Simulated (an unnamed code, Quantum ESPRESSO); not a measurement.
## LiH (Fm-3m): Raman and infrared activity

Wanted: vibrational spectra of LiH (Fm-3m) from linear and non-linear response.

Method: DFT LDA, scalar-relativistic, plane waves, PseudoDojo norm-conserving pseudopotentials, in Quantum ESPRESSO 8.0 development, patched.

The database entry behind the starting cell differs from later determinations by our own check (the deuteride, about 0.2 % short), so it need not match the best structure at ambient conditions.

### 1. Starting point

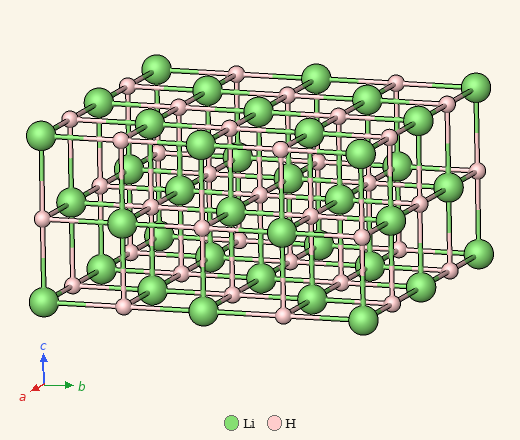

The starting structure, seen slightly off an axis (lithium green, hydrogen pink). 2×2×1 cells are drawn. This picture shows the conventional cell, with its axes. Some periodic images of atoms are drawn too.

### 2. A probe with smearing

Before anything dear is run, a loose run with smearing shows whether this is a metal and how far the cell is from rest.

File probe.in:

```
&CONTROL
  calculation = 'scf'
  prefix      = 'x'
  outdir      = './tmp'
  pseudo_dir  = './pseudo'
  tprnfor     = .true.
  tstress     = .true.
  verbosity   = 'high'
/
&SYSTEM
  ibrav       = 2
  celldm(1)   = 7.69779937
  nat         = 2
  ntyp        = 2
  ecutwfc     = 74.0
  occupations = 'smearing'
  smearing    = 'gaussian'
  degauss     = 0.01
/
&ELECTRONS
  conv_thr         = 1.0d-07
  mixing_beta      = 0.7
  electron_maxstep = 100
/
ATOMIC_SPECIES
 Li      6.9400  Li.upf
 H       1.0080  H.upf
ATOMIC_POSITIONS crystal
 Li     0.000000000   0.000000000   0.000000000
 H      0.500000000   0.500000000   0.500000000
K_POINTS automatic
 8 8 8 0 0 0
```

Started as:

```sh
> OMP_NUM_THREADS=1 mpirun -n 2 pw.x -nk 2 -in probe.in > probe.out
```

Output:

```text
[banners, grids, parts of the stress and lines that vanish by symmetry left out]
Program PWSCF v.8.0dev
     bravais-lattice index     =            2
     lattice parameter (alat)  =       7.6978  a.u.
[...]
kinetic-energy cutoff     =      74.0000  Ry
     charge density cutoff     =     296.0000  Ry
     scf convergence threshold =      1.0E-07
[...]
Exchange-correlation= SLA-PW-NOGX-NOGC
                           (   1   4   0   0   0   0   0)
[...]
48 Sym. Ops., with inversion, found
[...]
(     0          1          0      )
                  (     0          0          1      )
[...]
(  0.0000000  1.0000000  0.0000000 )
                  (  0.0000000  0.0000000  1.0000000 )
[...]
(     1          0         -1      )
                  (     0          0         -1      )
[...]
(  0.0000000 -1.0000000  0.0000000 )
[...]
(     0          1         -1      )
                  (     0          1          0      )
[...]
( -1.0000000  0.0000000  0.0000000 )
                  (  0.0000000  1.0000000  0.0000000 )
[...]
number of k points=    29  Gaussian smearing, width (Ry)=  0.0100
[...]
End of self-consistent calculation
[...]
the Fermi energy is     1.4758 ev
!    total energy              =     -15.44805757 Ry
[...]
convergence has been achieved in   4 iterations
[...]
atom    1 type  1   force =     0.00000000    0.00000000   -0.00000000
     atom    2 type  2   force =    -0.00000000   -0.00000000    0.00000000
[...]
Total force =     0.000000     Total SCF correction =     0.000000
[...]
total   stress  (Ry/bohr**3)                   (kbar)     P=      -41.00
[...]
XML data file, charge density, pseudopotentials, collected wavefunctions

   JOB DONE.
```

Wall time 2 s (2 MPI ranks of Intel Xeon Platinum 8488C (Sapphire Rapids), shared host).

Numbers from this step:

- volume per atom: 8.449 Å³
- pressure: -4.1 GPa
- gap on the k-mesh: 2.660 eV

A gap of 2.7 eV opens on this mesh, so the crystal is taken as an insulator; the start stands at -4.1 GPa.

### 3. Relaxation

The relaxation runs at a cutoff a fifth above that of the response, since stress converges more slowly with the basis than frequencies do. Forces and stress are brought to rest with tight thresholds.

File relax.in:

```
&CONTROL
  calculation   = 'vc-relax'
  prefix        = 'x'
  outdir        = './tmp'
  pseudo_dir    = './pseudo'
  tprnfor       = .true.
  tstress       = .true.
  forc_conv_thr = 2.0d-05
  etot_conv_thr = 1.0d-07
  nstep         = 40
/
&SYSTEM
  ibrav       = 2
  celldm(1)   = 7.69779937
  nat         = 2
  ntyp        = 2
  ecutwfc     = 89
  occupations = 'fixed'
  nbnd        = 4
/
&ELECTRONS
  conv_thr         = 1.0d-11
  mixing_beta      = 0.7
  electron_maxstep = 100
/
&IONS
/
&CELL
  press_conv_thr = 0.2
/
ATOMIC_SPECIES
 Li      6.9400  Li.upf
 H       1.0080  H.upf
ATOMIC_POSITIONS crystal
 Li     0.000000000   0.000000000   0.000000000
 H      0.500000000   0.500000000   0.500000000
K_POINTS automatic
 8 8 8 0 0 0
```

Started as:

```sh
> OMP_NUM_THREADS=1 mpirun -n 2 pw.x -nk 2 -in relax.in > relax.out
```

Output:

```text
[banners, grids, parts of the stress and lines that vanish by symmetry left out]
[banner, memory and clock lines left out]
Program PWSCF v.8.0dev

[...]
kinetic-energy cutoff     =      89.0000  Ry
     charge density cutoff     =     356.0000  Ry
     scf convergence threshold =      1.0E-11
[...]
energy convergence thresh.=      1.0E-07
     force convergence thresh. =      2.0E-05
     press convergence thresh. =      2.0E-01
     Exchange-correlation= SLA-PW-NOGX-NOGC
                           (   1   4   0   0   0   0   0)
[...]
48 Sym. Ops., with inversion, found
[...]
number of k points=    29
[...]
End of self-consistent calculation
[...]
highest occupied, lowest unoccupied level (ev):     0.3802    3.0396
!    total energy              =     -15.44807593 Ry
[...]
convergence has been achieved in   6 iterations
[...]
atom    1 type  1   force =     0.00000000    0.00000000    0.00000000
     atom    2 type  2   force =     0.00000000    0.00000000    0.00000000
     Total force =     0.000000     Total SCF correction =     0.000000
[...]
total   stress  (Ry/bohr**3)                   (kbar)     P=      -40.70
[...]
number of bfgs steps    =   0
[...]
CELL_PARAMETERS (alat=  7.69779937)
[...]
ATOMIC_POSITIONS (crystal)
Li               0.0000000000        0.0000000000        0.0000000000
H                0.5000000000        0.5000000000        0.5000000000
[...]
New effective cutoffs (rho, wfc):  359.39   90.23
[...]
End of self-consistent calculation
[...]
highest occupied, lowest unoccupied level (ev):     0.4858    3.1277
!    total energy              =     -15.44868168 Ry
[...]
convergence has been achieved in   4 iterations
[...]
atom    1 type  1   force =     0.00000000   -0.00000000   -0.00000000
     atom    2 type  2   force =     0.00000000   -0.00000000   -0.00000000
     Total force =     0.000000     Total SCF correction =     0.000000
[...]
total   stress  (Ry/bohr**3)                   (kbar)     P=      -35.03
[...]
number of bfgs steps    =   1
[...]
WARNING: bfgs curvature condition failed, Theta= 0.943
[...]
CELL_PARAMETERS (alat=  7.69779937)
[...]
ATOMIC_POSITIONS (crystal)
Li              -0.0000000000       -0.0000000000       -0.0000000000
H                0.5000000000        0.5000000000        0.5000000000
[...]
New effective cutoffs (rho, wfc):  367.02   92.14
[...]
End of self-consistent calculation
[...]
highest occupied, lowest unoccupied level (ev):     0.6501    3.2640
!    total energy              =     -15.44939804 Ry
[...]
convergence has been achieved in   5 iterations
[...]
atom    1 type  1   force =     0.00000000    0.00000000    0.00000000
     atom    2 type  2   force =    -0.00000000   -0.00000000   -0.00000000
     Total force =     0.000000     Total SCF correction =     0.000000
[...]
total   stress  (Ry/bohr**3)                   (kbar)     P=      -25.57
[...]
number of bfgs steps    =   2
[...]
CELL_PARAMETERS (alat=  7.69779937)
[...]
ATOMIC_POSITIONS (crystal)
[...]
New effective cutoffs (rho, wfc):  378.93   95.13
[...]
End of self-consistent calculation
[...]
Total force =     0.000000     Total SCF correction =     0.000000
[...]
total   stress  (Ry/bohr**3)                   (kbar)     P=       -8.99
[...]
number of bfgs steps    =   3
[...]
CELL_PARAMETERS (alat=  7.69779937)
[...]
ATOMIC_POSITIONS (crystal)
[...]
New effective cutoffs (rho, wfc):  385.31   96.73
[...]
End of self-consistent calculation
[...]
highest occupied, lowest unoccupied level (ev):     1.0518    3.5936
!    total energy              =     -15.45007523 Ry
[...]
convergence has been achieved in   5 iterations
[...]
atom    1 type  1   force =     0.00000000    0.00000000   -0.00000000
     atom    2 type  2   force =     0.00000000    0.00000000    0.00000000
     Total force =     0.000000     Total SCF correction =     0.000000
[...]
total   stress  (Ry/bohr**3)                   (kbar)     P=        0.83
[...]
number of bfgs steps    =   4
[...]
CELL_PARAMETERS (alat=  7.69779937)
[...]
ATOMIC_POSITIONS (crystal)
[...]
New effective cutoffs (rho, wfc):  384.77   96.60
[...]
End of self-consistent calculation
[...]
highest occupied, lowest unoccupied level (ev):     1.0398    3.5838
!    total energy              =     -15.45007581 Ry
[...]
convergence has been achieved in   4 iterations
[...]
atom    1 type  1   force =     0.00000000    0.00000000   -0.00000000
     atom    2 type  2   force =     0.00000000   -0.00000000    0.00000000
     Total force =     0.000000     Total SCF correction =     0.000000
[...]
total   stress  (Ry/bohr**3)                   (kbar)     P=       -0.02
[...]
number of bfgs steps    =   5
[...]
small trust_radius: resetting bfgs history
[...]
CELL_PARAMETERS (alat=  7.69779937)
[...]
ATOMIC_POSITIONS (crystal)
[...]
New effective cutoffs (rho, wfc):  384.77   96.60
[...]
End of self-consistent calculation
[...]
highest occupied, lowest unoccupied level (ev):     1.0399    3.5839
!    total energy              =     -15.45007581 Ry
[...]
convergence has been achieved in   2 iterations
[...]
atom    1 type  1   force =     0.00000000    0.00000000    0.00000000
     atom    2 type  2   force =    -0.00000000    0.00000000   -0.00000000
     Total force =     0.000000     Total SCF correction =     0.000000
[...]
total   stress  (Ry/bohr**3)                   (kbar)     P=       -0.02
[...]
bfgs converged in   7 scf cycles and   6 bfgs steps
[...]
End of BFGS Geometry Optimization
     Final enthalpy           =     -15.4500758138 Ry
     File ./tmp/x.bfgs deleted, as requested
[...]
CELL_PARAMETERS (alat=  7.69779937)
[...]
ATOMIC_POSITIONS (crystal)
Li              -0.0000000000        0.0000000000       -0.0000000000
H                0.5000000000        0.5000000000        0.5000000000
[...]
Final scf calculation at the relaxed structure.
[...]
kinetic-energy cutoff     =      89.0000  Ry
     charge density cutoff     =     356.0000  Ry
     scf convergence threshold =      1.0E-13
[...]
press convergence thresh. =      2.0E-01
     Exchange-correlation= SLA-PW-NOGX-NOGC
                           (   1   4   0   0   0   0   0)
[...]
48 Sym. Ops., with inversion, found
[...]
number of k points=    29
[...]
End of self-consistent calculation
[...]
highest occupied, lowest unoccupied level (ev):     1.0399    3.5839
!    total energy              =     -15.45007246 Ry
[...]
convergence has been achieved in   8 iterations
[...]
atom    1 type  1   force =    -0.00000000   -0.00000000    0.00000000
     atom    2 type  2   force =     0.00000000    0.00000000   -0.00000000
     Total force =     0.000000     Total SCF correction =     0.000000
[...]
total   stress  (Ry/bohr**3)                   (kbar)     P=       -0.02
[...]
XML data file, charge density, pseudopotentials, collected wavefunctions
```

Run time: 7.6 s. Hardware: 2 MPI ranks.

Step by step:

```tsv
step	energy less that of the first step (eV)	largest force (eV/Å)	pressure (GPa)	volume (Å³)
1	0.0000	0.0000	-4.07	16.90
2	-0.0082	0.0000	-3.50	16.55
3	-0.0180	0.0000	-2.56	16.04
4	-0.0262	0.0000	-0.90	15.29
5	-0.0272	0.0000	0.08	14.91
6	-0.0272	0.0000	0.00	14.94
7	-0.0272	0.0000	0.00	14.94
8	-0.0272	0.0000	0.00	14.94
```

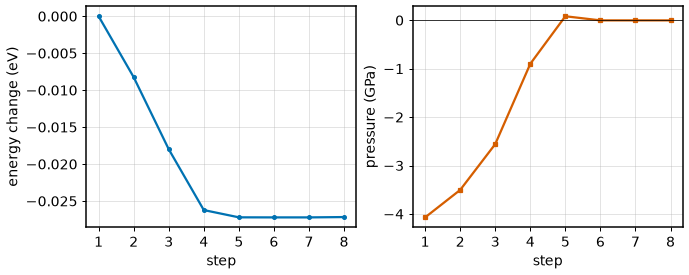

Energy and pressure along the relaxation.

```tsv
conventional cell, symmetrised	before	after	change
a (Å)	4.074	3.910	-4.0 %
b (Å)	4.074	3.910	-4.0 %
c (Å)	4.074	3.910	-4.0 %
volume (Å³/atom)	8.45	7.47	-11.6 %
```

The relaxed structure:

```
CELL_PARAMETERS angstrom
-1.95481 0.00000 1.95481
0.00000 1.95481 1.95481
-1.95481 1.95481 0.00000
ATOMIC_POSITIONS crystal
Li 0.00000 0.00000 0.00000
H 0.50000 0.50000 0.50000
```

The last row of the table of steps is pw.x's closing run on a basis chosen anew for the final cell, so its energy can jump.

This step gave:

```
volume per atom   : 7.470 Å³
pressure          : -0.002 GPa
gap on the k-mesh : 2.544 eV
```

The volume changes by -11.6 % from the cell with which this run began.

### 4. Self-consistent run for the response

Perturbation theory inherits every error of the wavefunctions, so the threshold is set near the limit of the arithmetic. With a gap, occupations are fixed, which also allows the response to an electric field.

File scf.in:

```
&CONTROL
  calculation = 'scf'
  prefix      = 'x'
  outdir      = './tmp'
  pseudo_dir  = './pseudo'
  tprnfor     = .true.
  tstress     = .true.
/
&SYSTEM
  ibrav       = 2
  celldm(1)   = 7.38810654
  nat         = 2
  ntyp        = 2
  ecutwfc     = 74.0
  occupations = 'fixed'
  nbnd        = 4
/
&ELECTRONS
  conv_thr         = 1.0d-12
  mixing_beta      = 0.7
  electron_maxstep = 100
/
ATOMIC_SPECIES
 Li      6.9400  Li.upf
 H       1.0080  H.upf
ATOMIC_POSITIONS crystal
 Li     0.000000000   0.000000000   0.000000000
 H      0.500000000   0.500000000   0.500000000
K_POINTS automatic
 8 8 8 0 0 0
```

Started as:

```sh
> OMP_NUM_THREADS=1 mpirun -n 2 pw.x -nk 2 -in scf.in > scf.out
```

Output:

```text
[banners, grids, parts of the stress and lines that vanish by symmetry left out]
[banner, memory and clock lines left out]
Program PWSCF v.8.0dev

[...]
kinetic-energy cutoff     =      74.0000  Ry
     charge density cutoff     =     296.0000  Ry
     scf convergence threshold =      1.0E-12
[...]
Exchange-correlation= SLA-PW-NOGX-NOGC
                           (   1   4   0   0   0   0   0)
[...]
48 Sym. Ops., with inversion, found
[...]
number of k points=    29
[...]
End of self-consistent calculation
[...]
highest occupied, lowest unoccupied level (ev):     1.0399    3.5839
!    total energy              =     -15.45005461 Ry
[...]
convergence has been achieved in   8 iterations
[...]
atom    1 type  1   force =     0.00000000    0.00000000   -0.00000000
     atom    2 type  2   force =    -0.00000000   -0.00000000    0.00000000
     Total force =     0.000000     Total SCF correction =     0.000000
[...]
total   stress  (Ry/bohr**3)                   (kbar)     P=       -0.41
[...]
XML data file, charge density, pseudopotentials, collected wavefunctions
```

Elapsed: 2 s, on 2 MPI ranks.

Read from the output:

- pressure: -0.04100 GPa

The cell stands at -0.041 GPa, close enough for phonons.

(Continued in part 2 of 3.)

[Host names and launcher messages were left out of these logs when they were recorded.]

[Logs are printed without paths, hosts, clocks, repeated set-up lines and the standing remarks that a program may print on its own settings, such as how far it seeks lower states.]

[Hosts, paths, dates, database ids (printed as entryN), source tags and the programs' standing remarks are cut or masked in the printed files.]
